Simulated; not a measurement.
# Atoms in CsCaF₃

CsCaF₃ (space group Pm3̄m, No. 221), a = 4.517 Å. This is the relaxed structure, by r²SCAN.

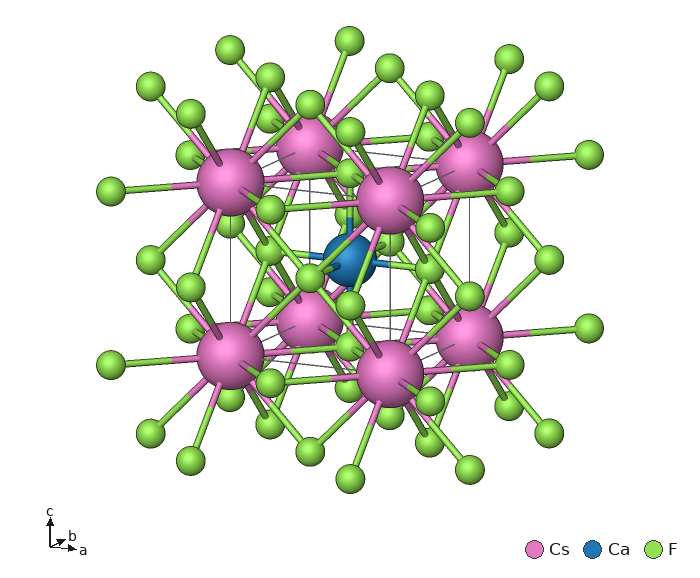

The frame is the conventional cell. Atoms beyond the cell are drawn where they complete the neighbours of those inside.

Each Cs has twelve F neighbours, 3.19 Å away, at the corners of a regular cuboctahedron. Around each Ca lie six F, at the corners of a regular octahedron, 2.26 Å away. The CsF₁₂ cuboctahedra share faces and corners with one another. The CaF₆ octahedra share corners with one another. Each F is bound to two Ca and four Cs. The bonds link all atoms into one three-dimensional net.

The conventional cell holds 1 formula unit in 92.2 Å³, which makes a density of 4.14 g/cm³.

Run time: 4.4 s on 4 threads of Arm Neoverse V1, shared host (cell relaxation, r2SCAN, CsCaF3, 5 atoms, k-mesh 4×4×4, cutoff 500 eV).
